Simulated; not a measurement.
# KF: the best doping with electrons

KF, cubic, space group Pm3̄m (No. 221), with a = 3.083 Å, at 600 K. Bands from Quantum ESPRESSO (LDA, 22 × 22 × 22 k-points) were interpolated to a fine mesh. Transport follows from them with one relaxation time τ for all states and with bands that stay as they are when carriers are added.

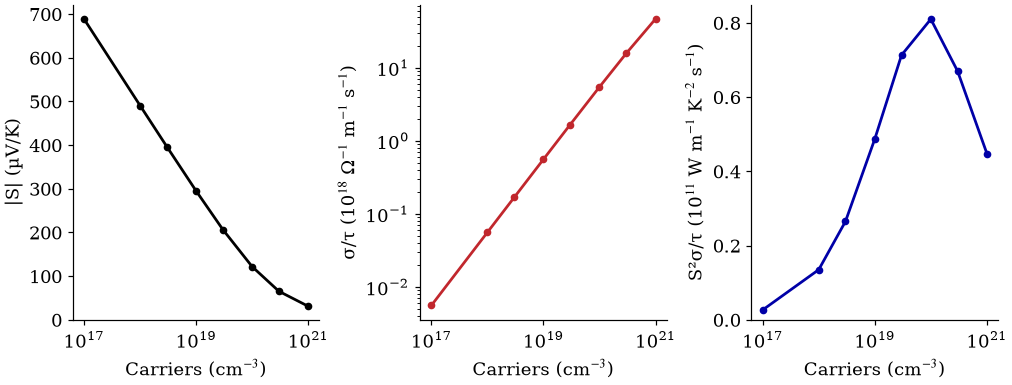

More electrons conduct better but lower |S|; S²σ weighs the two. Of the dopings shown, 10²⁰ cm⁻³ gives the largest S²σ/τ, 8.10 × 10¹⁰ W m⁻¹ K⁻² s⁻¹, with |S| = 122 µV/K. To turn this into a power factor one needs τ, which these bands don't give: with τ = 10 fs it would be 8.1 µW cm⁻¹ K⁻². A crystal with so wide a gap can hardly be doped like this; the curves show what its bands alone would give. KF normally takes another structure (Fm3̄m).

Unless a measurement is named, the values are calculated.

Wall times in the study that this comes from, which may hold more runs than are used here (Quantum ESPRESSO's pw.x, LDA, KF, 2 atoms, cutoff 45 Ry), all on 4 MPI ranks of Arm Neoverse V2, shared host:

| run | k-mesh | dense mesh | runs | wall time |
| --- | --- | --- | --- | --- |
| SCF | 6×6×6 | – | 2 | 1.8 to 2.1 s each |
| cell relaxation | 6×6×6 | – | 1 | 12 s |
| states at fixed density | 22×22×22 | 22×22×22 | 1 | 14 s |
| bands at fixed density | – | – | 2 | 2.6 to 6.7 s each |

Each time is that of one step. Some steps read the files of earlier runs, which need not all be listed here.

[This study's Quantum ESPRESSO runs used version 7.5.]
